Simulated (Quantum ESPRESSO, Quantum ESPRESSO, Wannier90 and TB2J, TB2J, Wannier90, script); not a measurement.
**MnAu2: a test of exchange couplings that could not be completed**

Aim: exchange couplings of MnAu2 from a Wannier model, and a test of them on the energies of other orders.

Main program and level: Quantum ESPRESSO, Wannier90 and TB2J; PBE, plane waves, collinear spins.

The database entry behind the starting cell differs from later determinations by our own check (an axis about 1.9 % short against later determinations), so it need not match the best structure at ambient conditions.

## (1) The structure

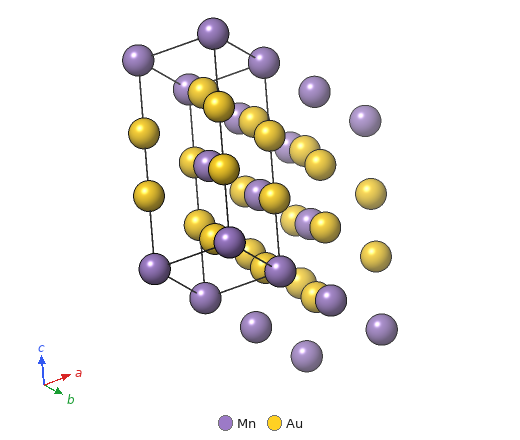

The starting structure, seen from a free direction (manganese light purple, gold yellow). 1×3×1 cells are drawn. This picture shows the conventional cell, with its axes. Some periodic images of atoms are drawn too.

The cell is taken from the Crystallography Open Database. 

## (2) Collinear state

Isotropic couplings come from the two spin channels of a collinear state, so this run has no spin–orbit coupling. It also sets the energy scale for the windows.

Starting order: parallel moments.

File scf.in:

```
&control
  calculation = 'scf', prefix = 'w', outdir = './tmp', pseudo_dir = './pseudo'
/
&system
  ibrav = 0, nat = 3, ntyp = 2
  ecutwfc = 72
  occupations = 'smearing', smearing = 'fd', degauss = 0.003675
  nbnd = 42
  nspin = 2
  starting_magnetization(1) = 0.350
/
&electrons
  conv_thr = 1e-09, mixing_beta = 0.4, mixing_mode = 'plain', electron_maxstep = 100
/
CELL_PARAMETERS angstrom
 -1.68150000 1.68150000 4.29600000
 1.68150000 -1.68150000 4.29600000
 1.68150000 1.68150000 -4.29600000
ATOMIC_SPECIES
 Mn 1.0 Mn.upf
 Au 1.0 Au.upf
ATOMIC_POSITIONS crystal
 Mn 0.00000000 0.00000000 0.00000000
 Au 0.35000000 0.35000000 0.00000000
 Au 0.65000000 0.65000000 0.00000000
K_POINTS automatic
 7 7 7 0 0 0
```

On the command line:

```bash
> OMP_NUM_THREADS=1 mpirun -n 4 pw.x -nk 4 -in scf.in > scf.out
```

Numbers of over 12 decimals in the logs are rounded to 6 here.

The log of the run:

```text
[excerpt: banner, timings and solver notes left out]
Program PWSCF v.7.5 starts
     bravais-lattice index     =            0
     lattice parameter (alat)  =       9.2790  a.u.
     unit-cell volume          =     327.8798 (a.u.)^3
     number of atoms/cell      =            3
     number of atomic types    =            2
     number of electrons       =        53.00
     number of Kohn-Sham states=           42
     kinetic-energy cutoff     =      72.0000  Ry
     charge density cutoff     =     288.0000  Ry
     scf convergence threshold =      1.0E-09
     mixing beta               =       0.4000
     number of iterations used =            8  plain     mixing
     Exchange-correlation= PBE
                           (   1   4   3   4   0   0   0)
     celldm(1)=   9.279017  celldm(2)=   0.000000  celldm(3)=   0.000000
     celldm(4)=   0.000000  celldm(5)=   0.000000  celldm(6)=   0.000000
     crystal axes: (cart. coord. in units of alat)
               a(1) = (  -0.342447   0.342447   0.874906 )
               a(2) = (   0.342447  -0.342447   0.874906 )
               a(3) = (   0.342447   0.342447  -0.874906 )
     reciprocal axes: (cart. coord. in units 2 pi/alat)
               b(1) = (  0.000000  1.460079  0.571490 )
               b(2) = (  1.460079  0.000000  0.571490 )
               b(3) = (  1.460079  1.460079  0.000000 )
     PseudoPot. # 1 for Mn read from file:
     ./pseudo/Mn.upf
     Pseudo is Norm-conserving + core correction, Zval = 15.0
     Generated using ONCVPSP code by D. R. Hamann
     PseudoPot. # 2 for Au read from file:
     ./pseudo/Au.upf
     Pseudo is Norm-conserving + core correction, Zval = 19.0
     Generated using ONCVPSP code by D. R. Hamann
     atomic species   valence    mass     pseudopotential
     Mn               15.00     1.00000     Mn( 1.00)
     Au               19.00     1.00000     Au( 1.00)
     Starting magnetic structure
     atomic species   magnetization
     Mn              0.350
     Au              0.000
     16 Sym. Ops., with inversion, found
   Cartesian axes
     site n.     atom                  positions (alat units)
         1        Mn     tau(   1) = (   0.0000000   0.0000000   0.0000000  )
         2        Au     tau(   2) = (  -0.0000000  -0.0000000   0.6124339  )
         3        Au     tau(   3) = (  -0.0000000  -0.0000000   1.1373772  )
[... cut ...]
   -86.7600 -86.7526 -58.1474 -38.2319 -38.1104 -38.0843 -38.0833 -38.0417
   -38.0292 -26.7859 -26.7783 -26.7620  12.4326  12.7746  12.8586  13.4780
    13.6650  14.1777  14.6268  15.2877  15.7692  16.2087  16.4238  16.9840
    19.5723  20.3799  20.6644  20.7763  21.1561  21.6574  25.3890  29.6599
    30.7230  32.3762  32.5168  32.8946  33.3192  33.3895  34.3765  35.8748
    37.6778  38.8018
          k =-0.0000-0.0000 0.4898 (  3338 PWs)   bands (ev):
   -86.7595 -86.7535 -58.1481 -38.2199 -38.1041 -38.1041 -38.0605 -38.0349
   -38.0349 -26.7749 -26.7749 -26.7635  11.4690  12.4003  12.8482  12.8662
    13.8540  13.8540  14.8264  15.0116  15.5078  16.2126  16.2126  17.0176
    20.2856  20.6968  20.6968  20.9754  21.1307  24.5094  24.5094  29.2199
    30.4694  32.8442  33.3694  34.8748  34.9737  34.9737  36.4922  36.8902
    37.9690  38.6392
          k =-0.0000 1.2515-0.0000 (  3362 PWs)   bands (ev):
   -86.7592 -86.7537 -58.1479 -38.2207 -38.1035 -38.1020 -38.0687 -38.0364
   -38.0323 -26.7786 -26.7750 -26.7631  12.0454  12.3196  12.5746  13.0335
    13.7400  14.1234  14.6443  15.0748  15.4907  16.2987  16.4043  16.9178
    20.3119  20.6998  20.7610  20.8198  20.8575  22.7963  25.3124  30.5104
    30.9577  32.7508  32.7974  33.7600  34.9288  35.5057  35.7659  36.0531
    37.7288  39.2032
     the Fermi energy is    19.2622 ev
!    total energy              =    -810.63508093 Ry
     estimated scf accuracy    <          1.2E-10 Ry
     smearing contrib. (-TS)   =      -0.00029145 Ry
     internal energy E=F+TS    =    -810.63478948 Ry
     The total energy is F=E-TS. E is the sum of the following terms:
     one-electron contribution =    -264.04852599 Ry
     hartree contribution      =     161.35903086 Ry
     xc contribution           =    -140.99732970 Ry
     ewald contribution        =    -566.94796466 Ry
     total magnetization       =     4.05 Bohr mag/cell
     absolute magnetization    =     4.32 Bohr mag/cell
     convergence has been achieved in  12 iterations
     XML data file, charge density, pseudopotentials, collected wavefunctions
     Called by init_run:
     Called by electrons:
     Called by c_bands:
     Called by *egterg:
     Called by h_psi:
                                        0.00s GPU  (     817 calls)
     General routines
     Parallel routines
=------------------------------------------------------------------------------=
   JOB DONE.
=------------------------------------------------------------------------------=
=------------------------------------------------------------------------------=
   JOB DONE.
=------------------------------------------------------------------------------=
```

It took 94 s on 4 MPI ranks of Arm Neoverse V2, shared host.

Read from the output:

```yaml
fermi_energy: 19.26 eV
magnetization: 4.05 μB
absolute_magnetization: 4.32 μB
```

Spin moment in the sphere by atom:

| atom | spin moment in the sphere (μB) |
| --- | --- |
| Mn1 | 3.85 |
| Au2 | 0.08 |
| Au3 | 0.08 |

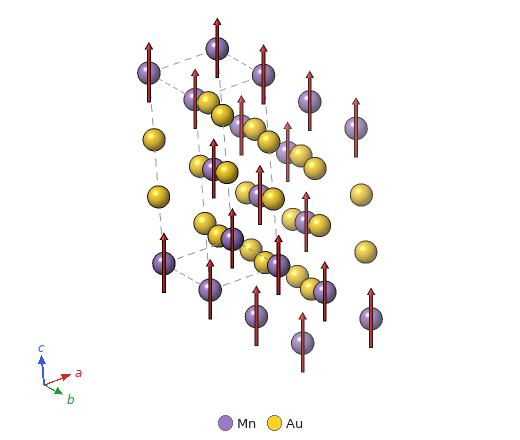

Spin moment in the sphere as arrows, the longest 3.85 μB. Up and down stand for the sign. Arrows give size and sign along the axis of quantisation, drawn up and down the page. 1×3×1 conventional cells are drawn. Some periodic images of atoms are drawn too.

The run ends ferromagnetic, in the typed pattern.

## (3) Non-self-consistent run

This interface needs every point of a uniform mesh, without symmetry, and many empty states for the outer window.

File nscf.in:

```
&control
  calculation = 'nscf', prefix = 'w', outdir = './tmp', pseudo_dir = './pseudo', verbosity = 'low'
/
&system
  ibrav = 0, nat = 3, ntyp = 2
  ecutwfc = 72
  occupations = 'smearing', smearing = 'fd', degauss = 0.003675
  nbnd = 68
  nspin = 2
  starting_magnetization(1) = 0.350
  nosym = .true., noinv = .true.
/
&electrons
  conv_thr = 1e-09, mixing_beta = 0.4, mixing_mode = 'plain', electron_maxstep = 100, diago_full_acc = .true.
/
CELL_PARAMETERS angstrom
 -1.68150000 1.68150000 4.29600000
 1.68150000 -1.68150000 4.29600000
 1.68150000 1.68150000 -4.29600000
ATOMIC_SPECIES
 Mn 1.0 Mn.upf
 Au 1.0 Au.upf
ATOMIC_POSITIONS crystal
 Mn 0.00000000 0.00000000 0.00000000
 Au 0.35000000 0.35000000 0.00000000
 Au 0.65000000 0.65000000 0.00000000
K_POINTS crystal
125
 0.0000000000 0.0000000000 0.0000000000 0.00800000
 0.0000000000 0.0000000000 0.2000000000 0.00800000
 0.0000000000 0.0000000000 0.4000000000 0.00800000
 ... (the rest of the uniform mesh)
```

On the command line:

```bash
> OMP_NUM_THREADS=1 mpirun -n 4 pw.x -nk 4 -in nscf.in > nscf.out
```

The log of the run:

```text
[excerpt: banner, timings and solver notes left out]
[banner, memory and clock lines left out]
     bravais-lattice index     =            0
     lattice parameter (alat)  =       9.2790  a.u.
     unit-cell volume          =     327.8798 (a.u.)^3
     number of atoms/cell      =            3
     number of atomic types    =            2
     number of electrons       =        53.00
     number of Kohn-Sham states=           68
     kinetic-energy cutoff     =      72.0000  Ry
     charge density cutoff     =     288.0000  Ry
[...]
new r_m :   0.2165 (alat units)  2.0093 (a.u.) for type    2
     The potential is recalculated from file :
     ./tmp/w.save/charge-density
     Starting wfcs are   30 randomized atomic wfcs +   38 random wfcs
     Band Structure Calculation
     End of band structure calculation
     Number of k-points >= 100: set verbosity='high' to print the bands.
     the Fermi energy is    19.1714 ev
     (compare with:    19.2622 eV, computed in scf)
     XML data file, pseudopotentials, collected wavefunctions
                                        0.00s GPU  (    2294 calls)
                                        0.00s GPU  (    2294 calls)
```

It took 5 min on 4 MPI ranks; 20 min of CPU time.

## (4) The interface to Wannier90, spin up

Overlaps and projections are written for Wannier90; the same call with spin_component = 'down' serves the other channel.

File pw2wan.in:

```
&inputpp
  outdir = './tmp', prefix = 'w', seedname = 'w_up'
  write_mmn = .true., write_amn = .true., spin_component = 'up'
/
```

On the command line:

```bash
> OMP_NUM_THREADS=1 mpirun -n 4 pw2wannier90.x -in pw2wan.in > pw2wannier90_up.out
```

The log of the run:

```text
[excerpt: banner, timings and solver notes left out]
[banner, memory and clock lines left out]
     Reading nscf_save data
     ./tmp/w.save/
     IMPORTANT: XC functional enforced from input :
     Exchange-correlation= PBE
                           (   1   4   3   4   0   0   0)
     Any further DFT definition will be discarded
     Please, verify this is what you really want
     Reading collected, re-writing distributed wavefunctions
      Spin CASE ( up )
  Wannier mode is: standalone
  -----------------
  *** Reading nnkp
  -----------------
[...]
[... cut ...]
    0.000000    0.000000    1.137377  2  4  1    1.000000
    0.000000    0.000000    1.137377  2  5  1    1.000000
  Reading data about k-point neighbours
  All neighbours are found
  Opening pp-files
  *** Compute  A projections
  Number of local k points =      250
  AMN calculated
  ---------------
  *** Compute  M
  ---------------
  Number of local k points =      250
  MMN calculated
  *** Orbital terms are not computed
  *** SHC terms are not computed
  ----------------
  *** Write bands
  ----------------
  *** Plot info is not printed
  *** Parity info is not printed
  ------------
  *** Stop pp
  ------------
     Internal routines:
     Internal routines:
```

It took 51 s on 4 MPI ranks; 3.4 min of CPU time.

## (5) A variant

This run tests a mistake that is easy to make.

File w_up.win:

```
num_wann = 27
num_bands = 56
exclude_bands = 1-12
dis_win_max = 20.26
dis_froz_max = 19.26
dis_num_iter = 100
dis_conv_tol = 1e-7
dis_mix_ratio = 0.8
num_iter = 0
conv_tol = 1e-6
conv_window = 4
num_print_cycles = 50
guiding_centres = true
write_hr = true
write_xyz = true
begin projections
f=0.000000,0.000000,0.000000:s;p;d
f=0.350000,0.350000,0.000000:s;p;d
f=0.650000,0.650000,0.000000:s;p;d
end projections
begin unit_cell_cart
ang
 -1.68150000 1.68150000 4.29600000
 1.68150000 -1.68150000 4.29600000
 1.68150000 1.68150000 -4.29600000
end unit_cell_cart
begin atoms_frac
Mn 0.00000000 0.00000000 0.00000000
Au 0.35000000 0.35000000 0.00000000
Au 0.65000000 0.65000000 0.00000000
end atoms_frac
mp_grid = 5 5 5
begin kpoints
 0.0000000000 0.0000000000 0.0000000000
 0.0000000000 0.0000000000 0.2000000000
 0.0000000000 0.0000000000 0.4000000000
 ... (the rest of the uniform mesh)
end kpoints
```

On the command line:

```bash
> OMP_NUM_THREADS=1 wannier90.x w_up > wannier90_bad.out
```

The log of the run:

```text
[excerpt: banners, tables of k-points and intermediate centres left out]
                                    SYSTEM
                                    ------
                              Lattice Vectors (Ang)
                    a_1    -1.681500   1.681500   4.296000
                    a_2     1.681500  -1.681500   4.296000
                    a_3     1.681500   1.681500  -4.296000
                   Unit Cell Volume:      48.58677  (Ang^3)
                        Reciprocal-Space Vectors (Ang^-1)
                    b_1    -0.000000   1.868327   0.731283
[...]
*------------------------------- DISENTANGLE --------------------------------*
 +----------------------------------------------------------------------------+
 |                              Energy  Windows                               |
 |                              ---------------                               |
 |                   Outer:    9.57153  to   20.26000  (eV)                   |
 |                   Inner:    9.57153  to   19.26000  (eV)                   |
 +----------------------------------------------------------------------------+
 Error at k-point    1 ndimwin 16 num_wann 27
 Exiting.......
 dis_windows: Energy window contains fewer states than number of target WFs
 (rank: 0)
```

The run ended with an error.

The program's message: “dis_windows: Energy window contains fewer states than number of target WFs”

The fault put into the input: an outer window too narrow for the functions.

The subspace is picked from the outer window, which must hold at least as many states as functions at every k-point. Its top has to go up.

## (6) Wannier90, spin up

The subspace is chosen for smoothness across the zone with the frozen states kept; with no localisation steps the functions are the projections of the trial orbitals on that subspace.

w_up.win: that of step 5 with these lines changed.

```diff
@@ -3,4 +3,4 @@
 exclude_bands = 1-12
-dis_win_max = 20.26
-dis_froz_max = 19.26
+dis_win_max = 59.67
+dis_froz_max = 21.26
 dis_num_iter = 100
```

On the command line:

```bash
> OMP_NUM_THREADS=1 mpirun -n 4 wannier90.x w_up > wannier90_up.out
```

The log of the run:

```text
[excerpt: banners, tables of k-points and intermediate centres left out]
                                    SYSTEM
                                    ------
                              Lattice Vectors (Ang)
                    a_1    -1.681500   1.681500   4.296000
                    a_2     1.681500  -1.681500   4.296000
                    a_3     1.681500   1.681500  -4.296000
                   Unit Cell Volume:      48.58677  (Ang^3)
                        Reciprocal-Space Vectors (Ang^-1)
                    b_1    -0.000000   1.868327   0.731283
[...]
 All done: wannier90 exiting
```

Wannier90's subspace iteration was stopped at its cap, which is common practice; the check of the interpolation is the first test of the model.

Numbers from this step:

```yaml
gauge_invariant_spread: 19.43 Å²
diagonal_spread: 0.001508 Å²
off_diagonal_spread: 14.52 Å²
total_spread: 33.95 Å²
```

Interpolated by postw90 (geninterp) along a path through the zone, the model misses the run's bands near the Fermi energy by 25 meV r.m.s. (84 meV at most).

## (7) Wannier90, spin down

w_dn.win is the same file as w_up.win; the overlaps are those of the other spin channel.

On the command line:

```bash
> OMP_NUM_THREADS=1 mpirun -n 4 wannier90.x w_dn > wannier90_dn.out
```

The log of the run:

```text
[excerpt: banners, tables of k-points and intermediate centres left out]
                                    SYSTEM
                                    ------
                              Lattice Vectors (Ang)
                    a_1    -1.681500   1.681500   4.296000
                    a_2     1.681500  -1.681500   4.296000
                    a_3     1.681500   1.681500  -4.296000
                   Unit Cell Volume:      48.58677  (Ang^3)
                        Reciprocal-Space Vectors (Ang^-1)
                    b_1    -0.000000   1.868327   0.731283
[...]
 All done: wannier90 exiting
```

Numbers from this step:

```
gauge-invariant spread : 19.90 Å²
diagonal spread        : 0.001054 Å²
off-diagonal spread    : 14.94 Å²
total spread           : 34.84 Å²
```

Interpolated by postw90 (geninterp) along a path through the zone, the model misses the run's bands near the Fermi energy by 16 meV r.m.s. (72 meV at most).

## (8) Couplings by TB2J

On the command line:

```bash
> OMP_NUM_THREADS=1 wann2J.py --posfile POSCAR --efermi 19.2622 --kmesh 9 9 9 --elements Mn --prefix_up w_up --prefix_down w_dn --emin -10.9 --nz 60 --rcut 8 --np 1 --output_path TB2J_results > tb2j.out
```

The log of the run:

```text
TB2J version 0.9.22
Copyright (C) 2018-2026  TB2J group.
This software is distributed with the 2-Clause BSD License, without any warranty. For more details, see the LICENSE file delivered with this software.
Reading atomic structure from file ./POSCAR.
Reading Wannier90 hamiltonian: spin up.
Reading Wannier90 hamiltonian: spin down.
Starting to calculate exchange.
Using CPU for calculation.
starting to prepare eigenvalues and eigenvectors for 729 k-points...
Finished preparing eigenvalues and eigenvectors.
starting to prepare eigenvalues and eigenvectors for 729 k-points...
Finished preparing eigenvalues and eigenvectors.
A gap is found at -10.194584, set emin to it.
Green's function Calculation started.
All calculation finished. The results are in TB2J_results directory.
```

The first shells as TB2J gives them (meV; mean, least and largest), not tested:

| pair | distance (Å) | pairs | mean | least | largest |
| --- | --- | --- | --- | --- | --- |
| Mn-Mn | 3.363 | 4 | 9.29 | 9.29 | 9.29 |
| Mn-Mn | 4.756 | 4 | 0.383 | 0.383 | 0.383 |
| Mn-Mn | 4.910 | 8 | 4.17 | 4.17 | 4.17 |
| Mn-Mn | 6.726 | 4 | -0.241 | -0.241 | -0.241 |
| Mn-Mn | 6.836 | 16 | 0.502 | 0.502 | 0.502 |

(Continued in part 2 of 2.)

[Logs and program files are shortened in this print: banners, set-up blocks, solver, clock and traceback lines can be left out without a mark of their own.]

[Logs are printed without paths, hosts, clocks, repeated set-up lines and the standing remarks that a program may print on its own settings, such as how far it seeks lower states.]

[Hosts, paths, dates, database ids (printed as entryN), source tags and the programs' standing remarks are cut or masked in the printed files.]

[Where a cell is said to come from a database of computed structures, the database is the Materials Project.]

[Lattice constants of own cells that a recipe calls measured were typed without a cited source.]
